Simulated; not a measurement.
# Relaxation around N on the F site in LiNbF₆

N on the F site in LiNbF₆, a crystal with space group R3̄: neutral, in a supercell of 64 atoms whose total spin moment was set to 2 μB. The atoms were relaxed with PBEsol.

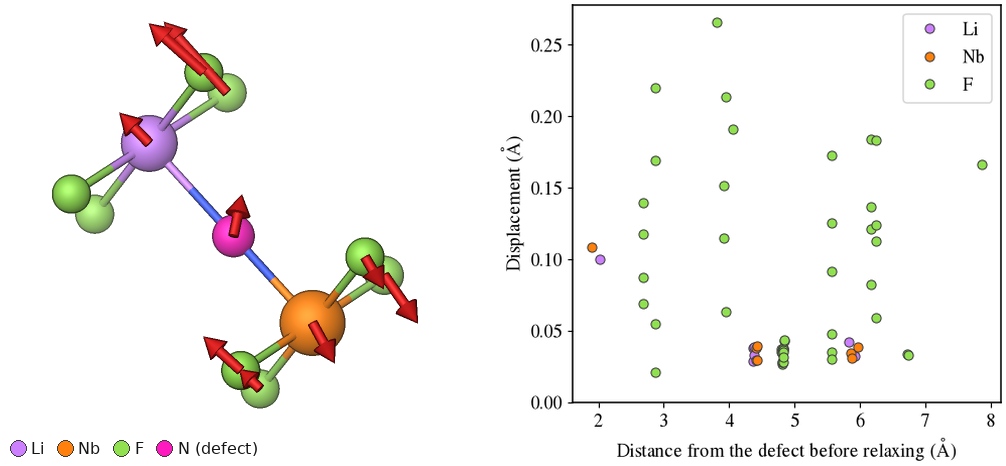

Left: the surroundings of the defect before relaxing, with arrows 7 times as long as the displacements. Right: how far each other atom moves.

The nearest neighbours of the N atom are one Nb and one Li. Their distance from it grows from 1.97 to 2.07 Å on average. N itself leaves the site's centre by 0.10 Å. The largest displacement of another atom is 0.27 Å; beyond 5.6 Å, half the shortest distance between a defect and its periodic image, no atom moves by more than 0.19 Å.

Cost of the run (relaxation of atoms, PBEsol, spin-polarised, Li8Nb8NF47, 64 atoms, k-mesh 1×1×1, cutoff 420 eV): 3 min of wall time on 4 threads of Arm Neoverse V2, shared host.
